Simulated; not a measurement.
MnH2O2: single-point calculation

MnH2O2 (10 atoms in the cell), computed with DFT PBE, scalar-relativistic, plane waves, PAW, spin-polarised.

The structure derives from a Materials Project entry. It belongs to a series of runs on one base structure; here: antiferromagnetic, doubled cell, propagation vector (0, 1/2, 1/2). Figures and captions count atoms from 1; the log counts them from 0 in places.

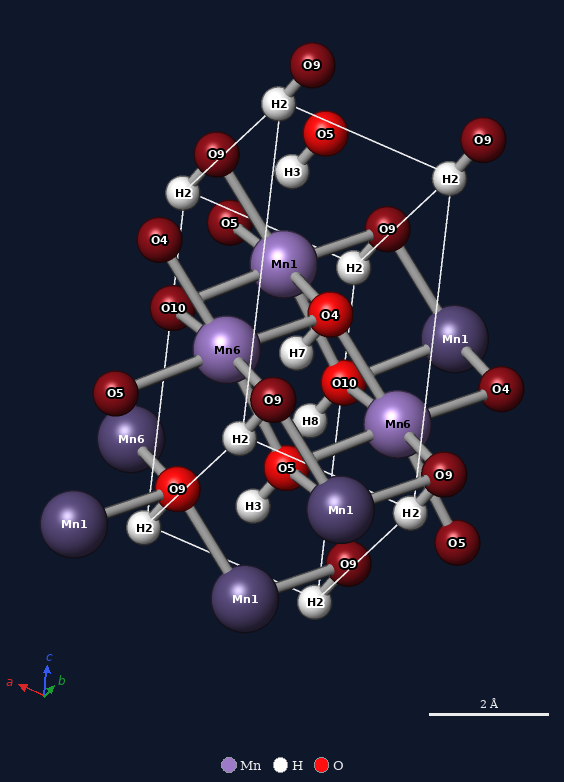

The structure (ball-and-stick view of the reduced cell, seen at an oblique angle; neighbours outside the cell are drawn fainter; atoms are numbered from 1 in the order of the input).

Input
```yaml
crystal:
  lattice:
    - [3.6067629179, 0.0, 0.0]
    - [-1.803381459, 3.1235483124, 4.467537]
    - [0.0, 0.0, 8.935074]
  atoms:
    - { symbol: Mn, position: [0.3333333333, 0.6666666667, 0.1552881667], spin: 4.0 }
    - { symbol: H, position: [0.0, 1.0, 0.0085185] }
    - { symbol: H, position: [0.6666666667, 0.3333333333, 0.0460643333] }
    - { symbol: O, position: [0.0, 1.0, 0.397897] }
    - { symbol: O, position: [0.6666666667, 0.3333333333, 0.9368028333] }
    - { symbol: Mn, position: [0.3333333333, 0.6666666667, 0.6552881667], spin: -4.0 }
    - { symbol: H, position: [0.0, 1.0, 0.5085185] }
    - { symbol: H, position: [0.6666666667, 0.3333333333, 0.5460643333] }
    - { symbol: O, position: [0.0, 1.0, 0.897897] }
    - { symbol: O, position: [0.6666666667, 0.3333333333, 0.4368028333] }
basis:
  ecutwfc: 420
kpoints:
  mp_grid: { grid: [10, 10, 10] }
hamiltonian:
  xc: pbe
scf:
  occupations: { method: gaussian, width: 0.02 }
output:
  forces: true
  stress: true
  eigenvalues: true
  populations: true
magnetization:
  spin_polarized: true
```

Run as:
```bash
dft run input.yaml --threads 1 --pin off --max-ram 2560MiB --backend cpu --events-out ev --progress --plain --runs-dir out
```

Output
```
Engine: dft, aarch64-unknown-linux-gnu
Pseudopotentials: kind: paw
Pseudopotential: Mn, paw, valence charge 15, recommended cutoff 420 eV (normal), Mn.paw
Pseudopotential: H, paw, valence charge 1, recommended cutoff 420 eV (normal), H.paw
Pseudopotential: O, paw, valence charge 6, recommended cutoff 420 eV (normal), O.paw
Functional definition: PBE
  parameter kappa = 0.804
  parameter beta = 0.06672455060314922
  exchange = pbe_x(kappa = kappa, mu = beta*pi^2/3)
  correlation = pbe_c(beta = beta)
Crystal: 10 atoms, lattice volume = 100.662 Å³
Basis set: ecut = 420 eV, 1971 PW (Γ), exchange–correlation on 50×80×120 points (8 copies of the dense FFT grid, shifted against one another)
Bands: 43, of which v1, the nominal top of the filled ones, is band 29 counted from 1 (28 counted from 0)
Symmetry: 2 space group operations
Space group: Cm (ITA 8), of the structure as read, at distance tolerance 4.7e-5 Å
Magnetic group: BNS 8.35 (UNI 42), of the structure as read, at distance tolerance 4.7e-5 Å
k-points: 282 of 1000 (time reversal used)
Non-local potential: Mn, projectors of the file, l = 0: 3, l = 1: 2, l = 2: 3, l = 3: 1
Non-local potential: H, projectors of the file, l = 0: 2, l = 1: 1
Non-local potential: O, projectors of the file, l = 0: 2, l = 1: 2, l = 2: 1
PAW form: soft (Blöchl's): semilocal exchange-correlation on the pseudo side does not see the compensation charge
PAW one-centre angular grid: Mn, 590 points (default); XC on 64 Gauss nodes
PAW one-centre angular grid: H, 110 points (default); XC on 64 Gauss nodes
PAW one-centre angular grid: O, 110 points (default); XC on 64 Gauss nodes
Initial density: superposition of atomic densities (chi_scale 0.1, normalization cell, long waves kept (reshape's long-wave potential 0.07 eV rms))
Starting moments: Σ|m| = 8 μB on 2 of 10 sites
Starting magnetic order: antiferromagnet; a translation exchanges its spin sublattices: spin-degenerate at every k-point
Initial wavefunctions: pseudopotential atomic-orbital guess
Functional: x = pbe(κ = 0.804, μ = 0.2195149727645171), c = pbe(β = 0.06672455060314922)
SCF iter   1: F=—  HF=-10136.301921 eV  |F-HF|=—  |Δ(HF+E_count)|=         —  Δρ=1.08e-1 (↑1.08e-1 ↓1.08e-1)  dr2=3.72e1  dr2_m=1.74e0  M=0.000 μB ∫|m|=8.638 μB  β_m=0.30  ethr=3.10e-3  ⟨swp⟩=5.9  Hψ=46547  notcnv=0  defer=240
Mixer restart at iter 1: flushing history
preconditioner: auto → Resta (q_TF=auto, 2.489 Å⁻¹)  ε∞=4.9  [insulator: Δε(μ)=0.104 eV  Ē_g=12.106 eV  σ=0.020 eV  W_gap=1.00  n_scr=32 (ndim 8)  ℏωp=24.0 eV  f_vac=0.017  D(μ)=0.00/eV (n_scr^D=0)  ε∞_Penn≈4.9]
spin=Collinear: Resta preconditioning applied to the charge; magnetization (m = ρ↑ − ρ↓) channel mixes plain (no charge-response kernel on spin).
SCF iter   2: F=—  HF=-10131.815040 eV  |F-HF|=—  |Δ(HF+E_count)|=    4.49e0  Δρ=5.41e-2 (↑5.41e-2 ↓5.41e-2)  dr2=6.12e0  dr2_m=1.52e0  M=0.000 μB ∫|m|=9.440 μB  β_m=0.38  ethr=3.10e-3  ⟨swp⟩=3.0  Hψ=25557  notcnv=0  defer=2458
SCF iter   3: F=—  HF=-10130.419927 eV  |F-HF|=—  |Δ(HF+E_count)|=    1.40e0  Δρ=2.38e-2 (↑2.38e-2 ↓2.38e-2)  dr2=1.51e0  dr2_m=2.64e-1  M=0.000 μB ∫|m|=9.497 μB  β_m=0.49  ethr=3.10e-3  ⟨swp⟩=2.6  Hψ=21346  notcnv=0  defer=2316
SCF iter   4: F=—  HF=-10129.990587 eV  |F-HF|=—  |Δ(HF+E_count)|=   4.29e-1  Δρ=6.52e-3 (↑6.52e-3 ↓6.52e-3)  dr2=1.85e-1  dr2_m=3.09e-3  M=0.000 μB ∫|m|=9.558 μB  β_m=0.61  ethr=2.61e-3  ⟨swp⟩=2.7  Hψ=15515  notcnv=0  defer=2315
SCF iter   5: F=—  HF=-10129.994827 eV  |F-HF|=—  |Δ(HF+E_count)|=   4.24e-3  Δρ=3.42e-3 (↑3.42e-3 ↓3.42e-3)  dr2=3.74e-2  dr2_m=9.83e-4  M=0.000 μB ∫|m|=9.582 μB  β_m=0.80  ethr=3.20e-4  ⟨swp⟩=3.4  Hψ=20880  notcnv=0  defer=2157
SCF iter   6: F=—  HF=-10130.013070 eV  |F-HF|=—  |Δ(HF+E_count)|=   1.82e-2  Δρ=2.06e-3 (↑2.06e-3 ↓2.06e-3)  dr2=1.31e-2  dr2_m=1.90e-4  M=0.000 μB ∫|m|=9.588 μB  β_m=0.68  ethr=6.44e-5  ⟨swp⟩=2.7  Hψ=19359  notcnv=0  defer=2157
SCF iter   7: F=—  HF=-10130.011865 eV  |F-HF|=—  |Δ(HF+E_count)|=   1.21e-3  Δρ=6.76e-4 (↑6.76e-4 ↓6.76e-4)  dr2=6.49e-4  dr2_m=2.41e-4  M=0.000 μB ∫|m|=9.590 μB  β_m=0.84  ethr=2.26e-5  ⟨swp⟩=2.0  Hψ=19021  notcnv=0  defer=2157
SCF iter   8: F=—  HF=-10130.013035 eV  |F-HF|=—  |Δ(HF+E_count)|=   1.17e-3  Δρ=1.65e-4 (↑1.65e-4 ↓1.65e-4)  dr2=3.59e-5  dr2_m=1.62e-5  M=0.000 μB ∫|m|=9.589 μB  β_m=0.92  ethr=1.12e-6  ⟨swp⟩=2.0  Hψ=19074  notcnv=0  defer=2157
SCF iter   9: F=—  HF=-10130.013114 eV  |F-HF|=—  |Δ(HF+E_count)|=   7.92e-5  Δρ=6.86e-5 (↑6.86e-5 ↓6.86e-5)  dr2=1.91e-5  dr2_m=7.24e-8  M=0.000 μB ∫|m|=9.588 μB  β_m=0.94  ethr=6.19e-8  ⟨swp⟩=2.0  Hψ=17668  notcnv=0  defer=2157
SCF iter  10: F=—  HF=-10130.013123 eV  |F-HF|=—  |Δ(HF+E_count)|=   9.32e-6  Δρ=6.19e-5 (↑6.19e-5 ↓6.19e-5)  dr2=1.04e-5  dr2_m=1.20e-7  M=0.000 μB ∫|m|=9.588 μB  β_m=0.72  ethr=3.29e-8  ⟨swp⟩=2.0  Hψ=19740  notcnv=0  defer=2157
SCF iter  11: F=—  HF=-10130.013120 eV  |F-HF|=—  |Δ(HF+E_count)|=   2.74e-6  Δρ=1.29e-5 (↑1.29e-5 ↓1.29e-5)  dr2=5.36e-7  dr2_m=5.71e-9  M=0.000 μB ∫|m|=9.588 μB  β_m=0.86  ethr=1.79e-8  ⟨swp⟩=3.0  Hψ=19692  notcnv=0  defer=2157
SCF iter  12: F=—  HF=-10130.013121 eV  |F-HF|=—  |Δ(HF+E_count)|=   2.18e-7  Δρ=5.65e-6 (↑5.65e-6 ↓5.65e-6)  dr2=9.55e-8  dr2_m=3.82e-9  M=0.000 μB ∫|m|=9.588 μB  β_m=0.82  ethr=9.25e-10  ⟨swp⟩=2.0  Hψ=17297  notcnv=0  defer=2157
SCF iter  13: F=-10130.013121 eV  HF=-10130.013121 eV  |F-HF|=9.08e-9  |Δ(HF+E_count)|=   1.79e-8  Δρ=1.83e-6 (↑1.83e-6 ↓1.83e-6)  dr2=1.27e-8  dr2_m=4.67e-10  M=0.000 μB ∫|m|=9.588 μB  ethr=1.65e-10  ⟨swp⟩=10.2  Hψ=68150  notcnv=0
SCF 1 converged in 13 iterations: F = -10130.013121 eV  dr2 = 1.27e-8
  greatest PAW one-centre occupation: 1.004 electrons in one spin orbital (limit 2), on the Mn atom at site 5 (counted from 0), in its partial waves of l = 1
```

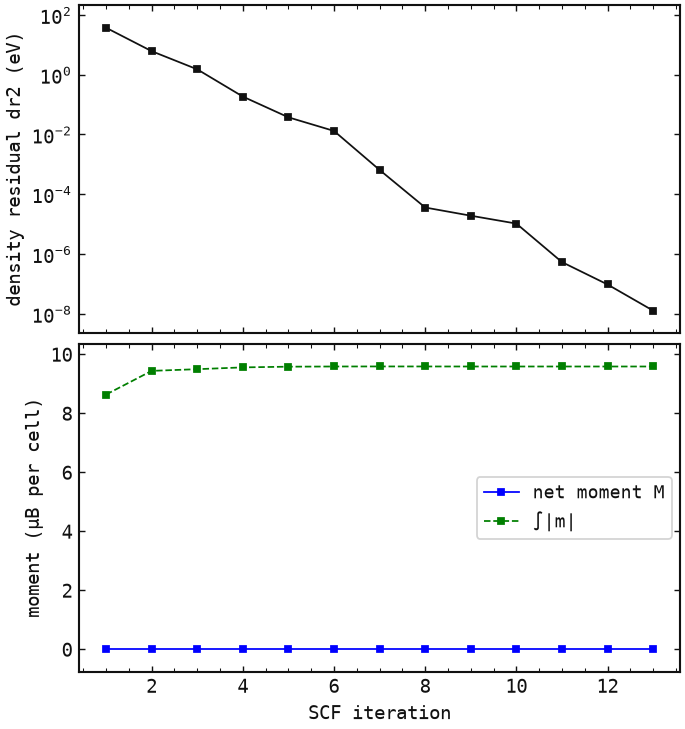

Convergence of the self-consistent field: density residual dr2 and magnetic moment against the SCF iteration. The residual falls at every step. The net moment stays at 0.0 μB per cell.

```
SCF converged after 13 iterations
Magnetization: 0.0000 μB (29.0000 up, 29.0000 down)
Absolute magnetization: 9.5903 μB (∫|ρ↑−ρ↓|, with the PAW one-centre terms)
Spin contamination: 4.9471 ħ² per cell (⟨S²⟩ above its minimum at these occupations)
Per-site moments (μB) at R_I (Å): [(4.063429952263256, 0.8621005646333848), (0.00015530197186011942, 0.40771965650253794), (-0.0006381279893724671, 0.4027070799885377), (-0.015170217833752843, 0.40771965650253755), (-0.011819408002925299, 0.4027070799885377), (-4.063429952263256, 0.8621005646333848), (-0.0001553019718601369, 0.40771965650253755), (0.000638127989372454, 0.40270707998853733), (0.01517021783375289, 0.40771965650253794), (0.011819408002925257, 0.40270707998853733)]
Free energy (F): -10130.013121 eV
Harris-Foulkes:  -10130.013121 eV  (|F-HF|=9.08e-9)
Internal energy: -10130.013121 eV  (E = F + TS)
E sigma→0 (E₀):  -10130.013121 eV
Fermi energy:    6.096107 eV
--- Per-component energies (eV) ---
  E_band       = -852.329614
  E_kinetic    = 1350.655591
  E_local      = -7286.267789  (includes V_loc(G=0)·N_el)
  E_nonlocal   = 709.707939
  E_hartree    = 2922.631943
  E_xc         = -549.627088
  E_vxc        = -701.943554  (∫ρ·V_xc dr)
  E_paw        = -3252.266886  (= ΣΔE_a)
  E_vpaw       = -769.750261  (= ΣTr[D̂ρ^β])
  E_aug_tail   = 0.004695  (compensation charges beyond the density's cutoff)
  E_ewald      = -4024.851526
  E_smearing   = -0.000000  (= −TS)
  E_closure    = 0.000000  (closes the sum)
  Σ components = -10130.013121   (vs F -10130.013121, Δ=0.00e0)
--- Forces (eV/Å), atoms counted from 1 ---
  atom   1  Mn     0.00000000    -0.02524329    -0.10611637
  atom   2  H     -0.00000000     0.00472939     0.07120529
  atom   3  H     -0.00000000     0.00464504    -0.11126866
  atom   4  O     -0.00000000     0.03514969     0.23812686
  atom   5  O      0.00000000    -0.01928113    -0.09192902
  atom   6  Mn     0.00000000    -0.02524329    -0.10611637
  atom   7  H     -0.00000000     0.00472939     0.07120529
  atom   8  H     -0.00000000     0.00464504    -0.11126866
  atom   9  O     -0.00000000     0.03514969     0.23812686
  atom  10  O      0.00000000    -0.01928113    -0.09192902
  max |Σ_I F_I| component: 3.62e-5 eV/Å
--- Stress (GPa, compression-positive) ---
       -1.901701      -0.000000       0.000000
       -0.000000      -1.470635      -0.131827
        0.000000      -0.131827      -0.421764
  P = ⅓ Tr σ = -1.2647 GPa (-12.647 kbar)
--- Band table (eV; the first three rows and the last of 564) ---
  k-point 0 ↑: bands = ["-75.5875", "-70.6490", "-44.4270", "-44.3154", "-44.3102", "-39.5954", "-39.4672", "-39.4618", "-14.8327", "-14.3464", "-13.7255", "-13.4775", "-2.3530", "-1.8392", "-1.6638", "-0.0389", "0.6931", "0.7888", "1.2965", "1.6400", "1.9312", "2.1853", "2.9532", "2.9654", "3.4543", "3.5519", "3.6042", "4.9141", "5.3948", "6.6195", "7.6235", "7.8575", "7.9656", "8.8126", "9.0386", "10.6694", "11.3341", "12.1298", "13.1079", "13.7133", "15.6463", "16.6015", "16.8174"]
  k-point 1 ↑: bands = ["-75.5875", "-70.6490", "-44.4270", "-44.3154", "-44.3102", "-39.5954", "-39.4672", "-39.4618", "-14.8202", "-14.3560", "-13.7232", "-13.4857", "-2.3311", "-1.8051", "-1.6733", "-0.1056", "0.7025", "0.8369", "1.3103", "1.6247", "1.9467", "2.1613", "2.8598", "2.9341", "3.4732", "3.5476", "3.6138", "4.9193", "5.4123", "6.7417", "7.6188", "7.8534", "7.9750", "8.7899", "9.0414", "10.7027", "11.2252", "12.1507", "13.0553", "13.8990", "15.5198", "16.4759", "16.8525"]
  k-point 2 ↑: bands = ["-75.5875", "-70.6490", "-44.4270", "-44.3154", "-44.3102", "-39.5954", "-39.4672", "-39.4618", "-14.7842", "-14.3853", "-13.7149", "-13.5089", "-2.2695", "-1.7409", "-1.6671", "-0.2754", "0.7284", "0.9508", "1.3482", "1.5829", "1.9913", "2.0932", "2.6451", "2.8506", "3.4983", "3.5418", "3.6365", "4.9327", "5.4573", "7.0502", "7.6066", "7.8425", "8.0202", "8.7344", "9.0487", "10.6184", "11.1477", "12.1538", "13.0366", "14.2675", "15.1543", "16.1305", "16.7538"]
  k-point 281 ↓: bands = ["-75.5872", "-70.6486", "-44.4264", "-44.3177", "-44.3146", "-39.5945", "-39.4728", "-39.4658", "-14.4063", "-14.3423", "-13.7304", "-13.6842", "-1.7415", "-1.6529", "-1.6212", "-1.0483", "0.4763", "0.9393", "1.0972", "1.4559", "1.8298", "2.0812", "2.2096", "2.5575", "3.3793", "3.5389", "3.7673", "4.5946", "4.9792", "7.6033", "7.7574", "7.8188", "8.4241", "8.5967", "10.7812", "11.4263", "12.0258", "12.7360", "12.8507", "13.5270", "13.8792", "15.3702", "15.9950"]
--- Löwdin populations: 10 sites ---
  site symbol       q [e]    m [muB]
     0     Mn     13.7153     4.6693
     1      H      0.6963    -0.0022
     2      H      0.6191    -0.0025
     3      O      6.8694    -0.0449
     4      O      6.8959    -0.0355
     5     Mn     13.7153    -4.6693
     6      H      0.6963     0.0022
     7      H      0.6191     0.0025
     8      O      6.8694     0.0449
     9      O      6.8959     0.0355
  spilling = 0.007033 (of n_electrons = 58.000000)
```

File populations.tsv
```
# site	symbol	l	j	q_up	q_dn
# orbitals = lowdin
# n_electrons = 58.000000
# spilling = 0.007033
0	Mn	0_3S	-	0.999752	0.999777
0	Mn	0_4S	-	0.227737	0.181503
0	Mn	1_3P	-	2.998774	2.998368
0	Mn	2_3D	-	4.966037	0.343400
1	H	0_1S	-	0.347034	0.349250
2	H	0_1S	-	0.308274	0.310803
3	O	0_2S	-	0.889381	0.893793
3	O	1_2P	-	2.522856	2.563361
4	O	0_2S	-	0.868139	0.873875
4	O	1_2P	-	2.562071	2.591851
5	Mn	0_3S	-	0.999777	0.999752
5	Mn	0_4S	-	0.181503	0.227737
5	Mn	1_3P	-	2.998368	2.998774
5	Mn	2_3D	-	0.343400	4.966037
6	H	0_1S	-	0.349250	0.347034
7	H	0_1S	-	0.310803	0.308274
8	O	0_2S	-	0.893793	0.889381
8	O	1_2P	-	2.563361	2.522856
9	O	0_2S	-	0.873875	0.868139
9	O	1_2P	-	2.591851	2.562071
```

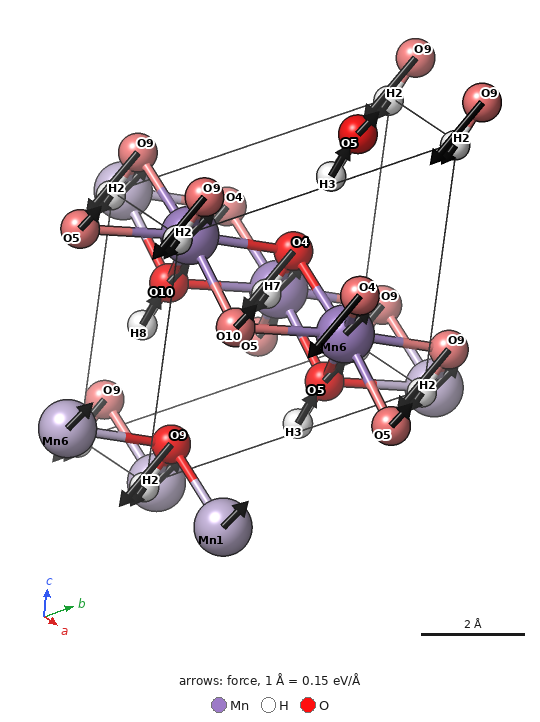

Forces on the atoms as black arrows (ball-and-stick view of the reduced cell, seen slightly off an axis; neighbours outside the cell are drawn fainter; atoms are numbered from 1 in the order of the input). The largest act on O4, O9 (0.24 eV/Å); H3, H8 (0.11 eV/Å); Mn1, Mn6 (0.11 eV/Å); O5, O10 (0.09 eV/Å). The geometry is not a stationary point of this energy.

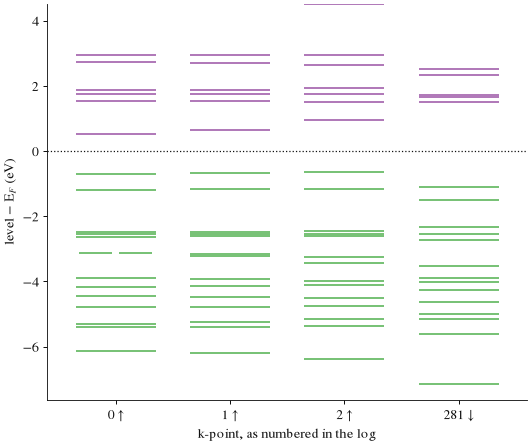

Kohn–Sham levels near the Fermi level (dotted) at the few k-points that the log prints; levels within 0.02 eV of each other stand side by side. Among these points the highest filled and lowest empty levels are 1.16 eV apart; the gap on the full mesh, 1.05 eV, has an edge at a point that isn't printed.

Results in brief

| quantity | value |
| --- | --- |
| outcome | converged |
| space group (tolerance 0.01 Å) | P3m1 (156) |
| electrons treated | 58 |
| free energy | −10130.0131 eV |
| Fermi energy | 6.096 eV |
| gap on the k-point mesh | 1.05 eV |
| net moment of the cell | 0.00 μB |
| integrated absolute moment | 9.59 μB |
| pressure | −1.26 GPa |
| largest force (length of the vector) | 0.241 eV/Å |
| hardware | 1 thread of Arm Neoverse V2, 24 GiB of memory available, shared host |
| wall time | 3.4 min |
| peak memory | 1.4 GiB |

Remarks

Semilocal DFT without U tends to delocalise the d electrons of such compounds and to underestimate the gap.
